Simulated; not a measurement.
# GeF₂ (triplet): wB97M-V, B2PLYP, RPA-PBE over vertical spin and charge gaps and displaced geometries, cc-pVDZ

How well do these functionals follow the top wave-function level for GeF₂ (triplet) over vertical spin and charge gaps and displaced geometries?

The runs use an electronic-structure code, Gaussian basis; cc-pVDZ, all electrons in the functionals, frozen cores in the correlation of double hybrids and RPA.

The runs, in order: wB97M-V, B2PLYP, RPA-PBE, at charge 0, triplet; charge 0, singlet; charge 0, quintet; charge 1, doublet; charge 1, quartet; displaced geometry v1; displaced geometry v2.

28 further runs of the same task are left out: 5 for a known fault of the program, 7 that didn't finish, 16 set aside as unsound or not needed. Runs told in other sessions of the task aren't counted.

## (1) The system

The geometry is a PBE0/def2-TZVP stationary point (not a proven minimum). No spin-orbit coupling is included. The filled d shell of Ge may be among the frozen orbitals whatever the setting's name suggests.

3 atoms, charge 0, spin multiplicity 3.

Atoms are counted from 1 here; the program's logs count them from 0.

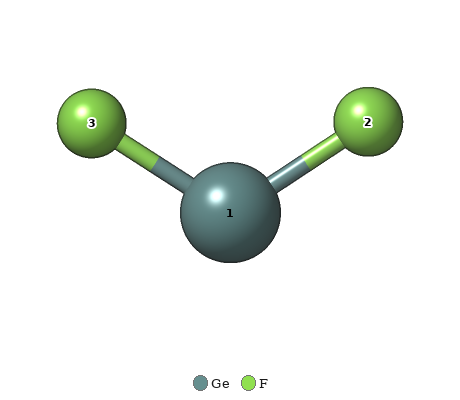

The geometry (germanium teal, fluorine green); atoms are numbered from 1 in the order of the file.

Coordinates:

```tsv
atom	x (Å)	y (Å)	z (Å)
Ge1	0.00000	-0.32589	0.00000
F2	0.00000	0.62302	-1.45625
F3	0.00000	0.62302	1.45625
```

No dispersion term is added; wB97M-V holds VV10 nonlocal correlation.

The geometry shown and the zero of energy belong to the point charge 0, triplet. The yardstick, UCCSDT(Q), and other wave-function levels (R restricted, U unrestricted, valence and pair active spaces) come from earlier runs.

## (2) wB97M-V, charge 0, triplet

Input file in.yaml:

```yaml
crystal:
  periodic: [false, false, false]
  atoms:
    - {symbol: Ge, position_ang: [0.000000, -0.325890, 0.000000]}
    - {symbol: F, position_ang: [0.000000, 0.623017, -1.456249]}
    - {symbol: F, position_ang: [0.000000, 0.623017, 1.456249]}
basis:
  gaussian: {orbitals: cc-pVDZ}
magnetization: {spin_polarized: true, initial_magnetization: 2}
hamiltonian: {xc: {name: wB97M-V}}
output: {forces: true, orbitals: {seedname: orbitals}}
```

Command:

```bash
$ dft run in.yaml --threads 1 --pin off --events-out ev --progress --plain --max-ram 2393MiB
```

The program printed (excerpt; [...] marks lines left out):

```text
Functional definition: wB97M-V
  name "wB97M-V"
  cite "Mardirossian & Head-Gordon, J. Chem. Phys. 144, 214110 (2016) doi:10.1063/1.4952647"
  cite "Becke, J. Chem. Phys. 107, 8554 (1997) doi:10.1063/1.475007"
  cite "Vydrov & Van Voorhis, J. Chem. Phys. 133, 244103 (2010) doi:10.1063/1.3521275"
  # Of w^i u^j: cxij and so on, Table III.
[...]
  gx(w, u) = 1 - cx + cx01*u + cx10*w
  gss(w, u) = css00 + css04*u^4 + css10*w + css20*w^2 + css43*w^4*u^3
  gos(w, u) = cos00 + cos10*w + (cos20 + cos21*u)*w^2 + (cos60 + cos61*u)*w^6
[...]
      + integral(e_c_pw_mod_opposite_spin*gos(b97_w_opposite, b97_u_opposite)) + vv10(b, c)
591 factors; integrals over basis functions are off by at most 5.3e-4 eV
126 factors; integrals over basis functions are off by at most 2.4e-6 eV
[...]
mean field -61945.22012602 eV, -2276.4448516528 hartree, gradient 4.7e-5 eV, S^2 2.003636; 0 other end points of the search recorded, 0 dependent functions left out
[...]
reference -61945.22015443 eV, -2276.4448526972 hartree; 26, 24 occupied and 29, 31 virtual orbitals, 591 factors
Total energy: -61945.22015443 eV, -2276.4448526972 hartree
Atom 0 at     0.000000    -0.325890     0.000000 Å, force     0.000000    -0.751513     0.000000 eV/Å
Atom 1 at     0.000000     0.623017    -1.456249 Å, force     0.000000     0.375756    -0.639150 eV/Å
Atom 2 at     0.000000     0.623017     1.456249 Å, force    -0.000000     0.375756     0.639150 eV/Å
Dipole moment:    -0.000000    -0.420219     0.000000 e Å
```

It took 11 s on 1 thread of Arm Neoverse V2, shared host.

From the report: ⟨S²⟩ of the determinant 2.004 (pure triplet: 2.00).

## (3) wB97M-V, charge 0, singlet

Changes to in.yaml since step 2:

```diff
@@ -8,3 +8,2 @@
   gaussian: {orbitals: cc-pVDZ}
-magnetization: {spin_polarized: true, initial_magnetization: 2}
 hamiltonian: {xc: {name: wB97M-V}}
```

The command is unchanged.

The program printed (excerpt; [...] marks lines left out):

```text
Functional definition: wB97M-V
  name "wB97M-V"
  cite "Mardirossian & Head-Gordon, J. Chem. Phys. 144, 214110 (2016) doi:10.1063/1.4952647"
  cite "Becke, J. Chem. Phys. 107, 8554 (1997) doi:10.1063/1.475007"
  cite "Vydrov & Van Voorhis, J. Chem. Phys. 133, 244103 (2010) doi:10.1063/1.3521275"
  # Of w^i u^j: cxij and so on, Table III.
[...]
  gx(w, u) = 1 - cx + cx01*u + cx10*w
  gss(w, u) = css00 + css04*u^4 + css10*w + css20*w^2 + css43*w^4*u^3
  gos(w, u) = cos00 + cos10*w + (cos20 + cos21*u)*w^2 + (cos60 + cos61*u)*w^6
[...]
      + integral(e_c_pw_mod_opposite_spin*gos(b97_w_opposite, b97_u_opposite)) + vv10(b, c)
591 factors; integrals over basis functions are off by at most 5.3e-4 eV
126 factors; integrals over basis functions are off by at most 2.4e-6 eV
[...]
mean field -61948.67231574 eV, -2276.5717172852 hartree, gradient 2.8e-5 eV, S^2 0.000000; 0 other end points of the search recorded, 0 dependent functions left out
[...]
reference -61948.67234460 eV, -2276.5717183458 hartree; 25, 25 occupied and 30, 30 virtual orbitals, 591 factors
Total energy: -61948.67234460 eV, -2276.5717183458 hartree
Atom 0 at     0.000000    -0.325890     0.000000 Å, force     0.000000    -2.214227     0.000000 eV/Å
Atom 1 at     0.000000     0.623017    -1.456249 Å, force     0.000000     1.107114    -0.307595 eV/Å
Atom 2 at     0.000000     0.623017     1.456249 Å, force    -0.000000     1.107114     0.307595 eV/Å
Dipole moment:    -0.000000    -0.307106    -0.000000 e Å
```

Run time: 6 s. Hardware: 1 thread of Arm Neoverse V2, shared host.

From charge 0, triplet: -79.6 kcal/mol.

## (4) wB97M-V, charge 0, quintet

Changes to in.yaml since step 3:

```diff
@@ -8,3 +8,4 @@
   gaussian: {orbitals: cc-pVDZ}
+magnetization: {spin_polarized: true, initial_magnetization: 4}
 hamiltonian: {xc: {name: wB97M-V}}
-output: {forces: true, orbitals: {seedname: orbitals}}
+output: {orbitals: {seedname: orbitals}}
```

Same command.

The program printed (excerpt; [...] marks lines left out):

```text
Functional definition: wB97M-V
  name "wB97M-V"
  cite "Mardirossian & Head-Gordon, J. Chem. Phys. 144, 214110 (2016) doi:10.1063/1.4952647"
  cite "Becke, J. Chem. Phys. 107, 8554 (1997) doi:10.1063/1.475007"
  cite "Vydrov & Van Voorhis, J. Chem. Phys. 133, 244103 (2010) doi:10.1063/1.3521275"
  # Of w^i u^j: cxij and so on, Table III.
[...]
  gx(w, u) = 1 - cx + cx01*u + cx10*w
  gss(w, u) = css00 + css04*u^4 + css10*w + css20*w^2 + css43*w^4*u^3
  gos(w, u) = cos00 + cos10*w + (cos20 + cos21*u)*w^2 + (cos60 + cos61*u)*w^6
[...]
      + integral(e_c_pw_mod_opposite_spin*gos(b97_w_opposite, b97_u_opposite)) + vv10(b, c)
591 factors; integrals over basis functions are off by at most 5.3e-4 eV
126 factors; integrals over basis functions are off by at most 2.4e-6 eV
[...]
mean field -61935.62853010 eV, -2276.0923670042 hartree, gradient 1.7e-6 eV, S^2 6.005872; 3 other end points of the search recorded, 0 dependent functions left out
reference -61935.62855860 eV, -2276.0923680516 hartree; 27, 23 occupied and 28, 32 virtual orbitals, 591 factors
Total energy: -61935.62855860 eV, -2276.0923680516 hartree
```

Run time: 18 s. Hardware: 1 thread of Arm Neoverse V2, shared host.

From the report: ⟨S²⟩ of the determinant 6.006 (pure quintet: 6.00).

From charge 0, triplet: +221.2 kcal/mol.

## (5) wB97M-V, charge 1, doublet

Changes to in.yaml since step 4:

```diff
@@ -8,3 +8,4 @@
   gaussian: {orbitals: cc-pVDZ}
-magnetization: {spin_polarized: true, initial_magnetization: 4}
+total_charge: 1
+magnetization: {spin_polarized: true, initial_magnetization: 1}
 hamiltonian: {xc: {name: wB97M-V}}
```

Launched as before.

The program printed (excerpt; [...] marks lines left out):

```text
Functional definition: wB97M-V
  name "wB97M-V"
  cite "Mardirossian & Head-Gordon, J. Chem. Phys. 144, 214110 (2016) doi:10.1063/1.4952647"
  cite "Becke, J. Chem. Phys. 107, 8554 (1997) doi:10.1063/1.475007"
  cite "Vydrov & Van Voorhis, J. Chem. Phys. 133, 244103 (2010) doi:10.1063/1.3521275"
  # Of w^i u^j: cxij and so on, Table III.
[...]
  gx(w, u) = 1 - cx + cx01*u + cx10*w
  gss(w, u) = css00 + css04*u^4 + css10*w + css20*w^2 + css43*w^4*u^3
  gos(w, u) = cos00 + cos10*w + (cos20 + cos21*u)*w^2 + (cos60 + cos61*u)*w^6
[...]
      + integral(e_c_pw_mod_opposite_spin*gos(b97_w_opposite, b97_u_opposite)) + vv10(b, c)
589 factors; integrals over basis functions are off by at most 5.7e-4 eV
126 factors; integrals over basis functions are off by at most 2.4e-6 eV
[...]
mean field -61937.55448953 eV, -2276.1631447079 hartree, gradient 7.8e-5 eV, S^2 0.757089; 0 other end points of the search recorded, 0 dependent functions left out
reference -61937.55451861 eV, -2276.1631457767 hartree; 25, 24 occupied and 30, 31 virtual orbitals, 589 factors
Total energy: -61937.55451861 eV, -2276.1631457767 hartree
```

It took 9.5 s on 1 thread of Arm Neoverse V2, shared host.

From the report: ⟨S²⟩ of the determinant 0.757 (pure doublet: 0.75).

From charge 0, triplet: +176.8 kcal/mol.

## (6) wB97M-V, charge 1, quartet

Changes to in.yaml since step 5:

```diff
@@ -9,3 +9,3 @@
 total_charge: 1
-magnetization: {spin_polarized: true, initial_magnetization: 1}
+magnetization: {spin_polarized: true, initial_magnetization: 3}
 hamiltonian: {xc: {name: wB97M-V}}
```

Launched as before.

The program printed (excerpt; [...] marks lines left out):

```text
Functional definition: wB97M-V
  name "wB97M-V"
  cite "Mardirossian & Head-Gordon, J. Chem. Phys. 144, 214110 (2016) doi:10.1063/1.4952647"
  cite "Becke, J. Chem. Phys. 107, 8554 (1997) doi:10.1063/1.475007"
  cite "Vydrov & Van Voorhis, J. Chem. Phys. 133, 244103 (2010) doi:10.1063/1.3521275"
  # Of w^i u^j: cxij and so on, Table III.
[...]
  gx(w, u) = 1 - cx + cx01*u + cx10*w
  gss(w, u) = css00 + css04*u^4 + css10*w + css20*w^2 + css43*w^4*u^3
  gos(w, u) = cos00 + cos10*w + (cos20 + cos21*u)*w^2 + (cos60 + cos61*u)*w^6
[...]
      + integral(e_c_pw_mod_opposite_spin*gos(b97_w_opposite, b97_u_opposite)) + vv10(b, c)
589 factors; integrals over basis functions are off by at most 5.7e-4 eV
126 factors; integrals over basis functions are off by at most 2.4e-6 eV
[...]
mean field -61930.46265342 eV, -2275.9025245379 hartree, gradient 2.0e-6 eV, S^2 3.768100; 3 other end points of the search recorded, 0 dependent functions left out
reference -61930.46268135 eV, -2275.9025255643 hartree; 26, 23 occupied and 29, 32 virtual orbitals, 589 factors
Total energy: -61930.46268135 eV, -2275.9025255643 hartree
```

Run time: 23 s. Hardware: 1 thread of Arm Neoverse V2, shared host.

From the report: ⟨S²⟩ of the determinant 3.768 (pure quartet: 3.75).

From charge 0, triplet: +340.3 kcal/mol.

## (7) wB97M-V, displaced geometry v1

Input file in.yaml:

```yaml
crystal:
  periodic: [false, false, false]
  atoms:
    - {symbol: Ge, position_ang: [-0.007950, -0.330531, 0.011148]}
    - {symbol: F, position_ang: [-0.008783, 0.602234, -1.456254]}
    - {symbol: F, position_ang: [0.039181, 0.661544, 1.413631]}
basis:
  gaussian: {orbitals: cc-pVDZ}
magnetization: {spin_polarized: true, initial_magnetization: 2}
hamiltonian: {xc: {name: wB97M-V}}
output: {forces: true, orbitals: {seedname: orbitals}}
```

Same command.

The program printed (excerpt; [...] marks lines left out):

```text
Functional definition: wB97M-V
  name "wB97M-V"
  cite "Mardirossian & Head-Gordon, J. Chem. Phys. 144, 214110 (2016) doi:10.1063/1.4952647"
  cite "Becke, J. Chem. Phys. 107, 8554 (1997) doi:10.1063/1.475007"
  cite "Vydrov & Van Voorhis, J. Chem. Phys. 133, 244103 (2010) doi:10.1063/1.3521275"
  # Of w^i u^j: cxij and so on, Table III.
[...]
  gx(w, u) = 1 - cx + cx01*u + cx10*w
  gss(w, u) = css00 + css04*u^4 + css10*w + css20*w^2 + css43*w^4*u^3
  gos(w, u) = cos00 + cos10*w + (cos20 + cos21*u)*w^2 + (cos60 + cos61*u)*w^6
[...]
      + integral(e_c_pw_mod_opposite_spin*gos(b97_w_opposite, b97_u_opposite)) + vv10(b, c)
590 factors; integrals over basis functions are off by at most 6.1e-4 eV
126 factors; integrals over basis functions are off by at most 2.4e-6 eV
[...]
mean field -61945.19752865 eV, -2276.4440212148 hartree, gradient 4.8e-5 eV, S^2 2.003471; 0 other end points of the search recorded, 0 dependent functions left out
[...]
reference -61945.19755704 eV, -2276.4440222584 hartree; 26, 24 occupied and 29, 31 virtual orbitals, 590 factors
Total energy: -61945.19755704 eV, -2276.4440222584 hartree
Atom 0 at    -0.007950    -0.330531     0.011148 Å, force    -0.033744    -1.046312    -0.494031 eV/Å
Atom 1 at    -0.008783     0.602234    -1.456254 Å, force    -0.002656     0.326902    -0.660174 eV/Å
Atom 2 at     0.039181     0.661544     1.413631 Å, force     0.036400     0.719410     1.154205 eV/Å
Dipole moment:    -0.010129    -0.427250     0.023518 e Å
```

It took 10 s on 1 thread of Arm Neoverse V2, shared host.

From the report: ⟨S²⟩ of the determinant 2.003 (pure triplet: 2.00).

From charge 0, triplet: +0.5 kcal/mol.

## (8) wB97M-V, displaced geometry v2

Input file in.yaml:

```yaml
crystal:
  periodic: [false, false, false]
  atoms:
    - {symbol: Ge, position_ang: [0.043467, -0.323198, -0.002577]}
    - {symbol: F, position_ang: [-0.121407, 0.634083, -1.447232]}
    - {symbol: F, position_ang: [-0.044787, 0.601659, 1.457086]}
basis:
  gaussian: {orbitals: cc-pVDZ}
magnetization: {spin_polarized: true, initial_magnetization: 2}
hamiltonian: {xc: {name: wB97M-V}}
output: {forces: true, orbitals: {seedname: orbitals}}
```

The command is unchanged.

The program printed (excerpt; [...] marks lines left out):

```text
Functional definition: wB97M-V
  name "wB97M-V"
  cite "Mardirossian & Head-Gordon, J. Chem. Phys. 144, 214110 (2016) doi:10.1063/1.4952647"
  cite "Becke, J. Chem. Phys. 107, 8554 (1997) doi:10.1063/1.475007"
  cite "Vydrov & Van Voorhis, J. Chem. Phys. 133, 244103 (2010) doi:10.1063/1.3521275"
  # Of w^i u^j: cxij and so on, Table III.
[...]
  gx(w, u) = 1 - cx + cx01*u + cx10*w
  gss(w, u) = css00 + css04*u^4 + css10*w + css20*w^2 + css43*w^4*u^3
  gos(w, u) = cos00 + cos10*w + (cos20 + cos21*u)*w^2 + (cos60 + cos61*u)*w^6
[...]
      + integral(e_c_pw_mod_opposite_spin*gos(b97_w_opposite, b97_u_opposite)) + vv10(b, c)
590 factors; integrals over basis functions are off by at most 6.1e-4 eV
126 factors; integrals over basis functions are off by at most 2.4e-6 eV
[...]
mean field -61945.21509133 eV, -2276.4446666316 hartree, gradient 4.8e-5 eV, S^2 2.003592; 0 other end points of the search recorded, 0 dependent functions left out
[...]
reference -61945.21511975 eV, -2276.4446676761 hartree; 26, 24 occupied and 29, 31 virtual orbitals, 590 factors
Total energy: -61945.21511975 eV, -2276.4446676761 hartree
Atom 0 at     0.043467    -0.323198    -0.002577 Å, force     0.104283    -0.825043    -0.274961 eV/Å
Atom 1 at    -0.121407     0.634083    -1.447232 Å, force    -0.059155     0.333485    -0.572359 eV/Å
Atom 2 at    -0.044787     0.601659     1.457086 Å, force    -0.045128     0.491558     0.847320 eV/Å
Dipole moment:     0.056087    -0.416156     0.001444 e Å
```

Wall time 10 s (1 thread of Arm Neoverse V2, shared host).

From the report: ⟨S²⟩ of the determinant 2.004 (pure triplet: 2.00).

From charge 0, triplet: +0.1 kcal/mol.

## (9) B2PLYP, charge 0, triplet

Input file in.yaml:

```yaml
crystal:
  periodic: [false, false, false]
  atoms:
    - {symbol: Ge, position_ang: [0.000000, -0.325890, 0.000000]}
    - {symbol: F, position_ang: [0.000000, 0.623017, -1.456249]}
    - {symbol: F, position_ang: [0.000000, 0.623017, 1.456249]}
basis:
  gaussian: {orbitals: cc-pVDZ}
magnetization: {spin_polarized: true, initial_magnetization: 2}
hamiltonian: {xc: {name: B2PLYP}}
correlation: {electrons: outside_noble_gas}
```

Launched as before.

The program printed (excerpt; [...] marks lines left out):

```text
Functional definition: B2PLYP
  name "B2PLYP"
  cite "Grimme, J. Chem. Phys. 124, 034108 (2006) doi:10.1063/1.2148954"
  cite "Becke, Phys. Rev. A 38, 3098 (1988) doi:10.1103/PhysRevA.38.3098"
  cite "Lee, Yang & Parr, Phys. Rev. B 37, 785 (1988) doi:10.1103/PhysRevB.37.785"
[...]
591 factors; integrals over basis functions are off by at most 5.3e-4 eV
[...]
mean field -61930.60623690 eV, -2275.9078011334 hartree, gradient 2.6e-6 eV, S^2 2.006031; 0 other end points of the search recorded, 0 dependent functions left out
16 core orbitals not correlated: weight in the atoms' cores, before any rotation towards them, 0.928 or more for the frozen orbitals, at most 0.070 for the correlated occupied ones
reference -61930.60634255 eV, -2275.9078050160 hartree; 10, 8 occupied and 29, 31 virtual orbitals, 591 factors
second order -14.40717271 eV of doubles, -0.00000000 eV of singles
Total energy: -61934.49627918 eV, -2276.0507575505 hartree
```

Wall time 2.4 s (1 thread of Arm Neoverse V2, shared host).

From the report: ⟨S²⟩ of the determinant 2.006 (pure triplet: 2.00).

## (10) B2PLYP, charge 0, singlet

Changes to in.yaml since step 9:

```diff
@@ -8,3 +8,2 @@
   gaussian: {orbitals: cc-pVDZ}
-magnetization: {spin_polarized: true, initial_magnetization: 2}
 hamiltonian: {xc: {name: B2PLYP}}
```

Launched as before.

The program printed (excerpt; [...] marks lines left out):

```text
Functional definition: B2PLYP
  name "B2PLYP"
  cite "Grimme, J. Chem. Phys. 124, 034108 (2006) doi:10.1063/1.2148954"
  cite "Becke, Phys. Rev. A 38, 3098 (1988) doi:10.1103/PhysRevA.38.3098"
  cite "Lee, Yang & Parr, Phys. Rev. B 37, 785 (1988) doi:10.1103/PhysRevB.37.785"
[...]
591 factors; integrals over basis functions are off by at most 5.3e-4 eV
[...]
mean field -61933.77290016 eV, -2276.0241738618 hartree, gradient 4.9e-7 eV, S^2 0.000000; 0 other end points of the search recorded, 0 dependent functions left out
16 core orbitals not correlated: weight in the atoms' cores, before any rotation towards them, 0.929 or more for the frozen orbitals, at most 0.069 for the correlated occupied ones
reference -61933.77300051 eV, -2276.0241775495 hartree; 9, 9 occupied and 30, 30 virtual orbitals, 591 factors
second order -15.13277461 eV of doubles, -0.00000000 eV of singles
Total energy: -61937.85884965 eV, -2276.1743297361 hartree
```

Wall time 1.8 s (1 thread of Arm Neoverse V2, shared host).

From charge 0, triplet: -77.5 kcal/mol.

## (11) B2PLYP, charge 0, quintet

Changes to in.yaml since step 10:

```diff
@@ -8,2 +8,3 @@
   gaussian: {orbitals: cc-pVDZ}
+magnetization: {spin_polarized: true, initial_magnetization: 4}
 hamiltonian: {xc: {name: B2PLYP}}
```

Same command.

The program printed (excerpt; [...] marks lines left out):

```text
Functional definition: B2PLYP
  name "B2PLYP"
  cite "Grimme, J. Chem. Phys. 124, 034108 (2006) doi:10.1063/1.2148954"
  cite "Becke, Phys. Rev. A 38, 3098 (1988) doi:10.1103/PhysRevA.38.3098"
  cite "Lee, Yang & Parr, Phys. Rev. B 37, 785 (1988) doi:10.1103/PhysRevB.37.785"
[...]
591 factors; integrals over basis functions are off by at most 5.3e-4 eV
[...]
mean field -61921.30257466 eV, -2275.5658978525 hartree, gradient 4.7e-9 eV, S^2 6.007381; 14 other end points of the search recorded, 0 dependent functions left out
16 core orbitals not correlated, not the lowest: weight in the atoms' cores, before any rotation towards them, 0.556 or more for the frozen orbitals, at most 0.466 for the correlated occupied ones
reference -61921.30268471 eV, -2275.5659018965 hartree; 11, 7 occupied and 28, 32 virtual orbitals, 591 factors
second order -12.37744605 eV of doubles, -0.00000000 eV of singles
Total energy: -61924.64459514 eV, -2275.6887148397 hartree
```

Wall time 28 s (1 thread of Arm Neoverse V2, shared host).

From the report: ⟨S²⟩ of the determinant 6.007 (pure quintet: 6.00).

From charge 0, triplet: +227.2 kcal/mol.

## (12) B2PLYP, charge 1, doublet

Changes to in.yaml since step 11:

```diff
@@ -8,3 +8,4 @@
   gaussian: {orbitals: cc-pVDZ}
-magnetization: {spin_polarized: true, initial_magnetization: 4}
+total_charge: 1
+magnetization: {spin_polarized: true, initial_magnetization: 1}
 hamiltonian: {xc: {name: B2PLYP}}
```

Launched as before.

The program printed (excerpt; [...] marks lines left out):

```text
Functional definition: B2PLYP
  name "B2PLYP"
  cite "Grimme, J. Chem. Phys. 124, 034108 (2006) doi:10.1063/1.2148954"
  cite "Becke, Phys. Rev. A 38, 3098 (1988) doi:10.1103/PhysRevA.38.3098"
  cite "Lee, Yang & Parr, Phys. Rev. B 37, 785 (1988) doi:10.1103/PhysRevB.37.785"
[...]
589 factors; integrals over basis functions are off by at most 5.7e-4 eV
[...]
mean field -61922.82726841 eV, -2275.6219293144 hartree, gradient 6.4e-7 eV, S^2 0.763247; 0 other end points of the search recorded, 0 dependent functions left out
16 core orbitals not correlated: weight in the atoms' cores, before any rotation towards them, 0.959 or more for the frozen orbitals, at most 0.040 for the correlated occupied ones
reference -61922.82736672 eV, -2275.6219329271 hartree; 9, 8 occupied and 30, 31 virtual orbitals, 589 factors
second order -15.09192379 eV of doubles, -0.00000000 eV of singles
Total energy: -61926.90218615 eV, -2275.7716797790 hartree
```

It took 3.5 s on 1 thread of Arm Neoverse V2, shared host.

From the report: ⟨S²⟩ of the determinant 0.763 (pure doublet: 0.75).

From charge 0, triplet: +175.1 kcal/mol.

## (13) B2PLYP, charge 1, quartet

Changes to in.yaml since step 12:

```diff
@@ -9,3 +9,3 @@
 total_charge: 1
-magnetization: {spin_polarized: true, initial_magnetization: 1}
+magnetization: {spin_polarized: true, initial_magnetization: 3}
 hamiltonian: {xc: {name: B2PLYP}}
```

The command is unchanged.

The program printed (excerpt; [...] marks lines left out):

```text
Functional definition: B2PLYP
  name "B2PLYP"
  cite "Grimme, J. Chem. Phys. 124, 034108 (2006) doi:10.1063/1.2148954"
  cite "Becke, Phys. Rev. A 38, 3098 (1988) doi:10.1103/PhysRevA.38.3098"
  cite "Lee, Yang & Parr, Phys. Rev. B 37, 785 (1988) doi:10.1103/PhysRevB.37.785"
[...]
589 factors; integrals over basis functions are off by at most 5.7e-4 eV
[...]
mean field -61916.25556774 eV, -2275.3804237691 hartree, gradient 2.8e-8 eV, S^2 3.760036; 7 other end points of the search recorded, 0 dependent functions left out
16 core orbitals not correlated, not the lowest: weight in the atoms' cores, before any rotation towards them, 0.654 or more for the frozen orbitals, at most 0.373 for the correlated occupied ones
reference -61916.25567112 eV, -2275.3804275683 hartree; 10, 7 occupied and 29, 32 virtual orbitals, 589 factors
second order -12.43393309 eV of doubles, -0.00000000 eV of singles
Total energy: -61919.61283306 eV, -2275.5038009939 hartree
```

It took 20 s on 1 thread of Arm Neoverse V2, shared host.

From the report: ⟨S²⟩ of the determinant 3.760 (pure quartet: 3.75).

From charge 0, triplet: +343.2 kcal/mol.

[end of part 1 of 2]
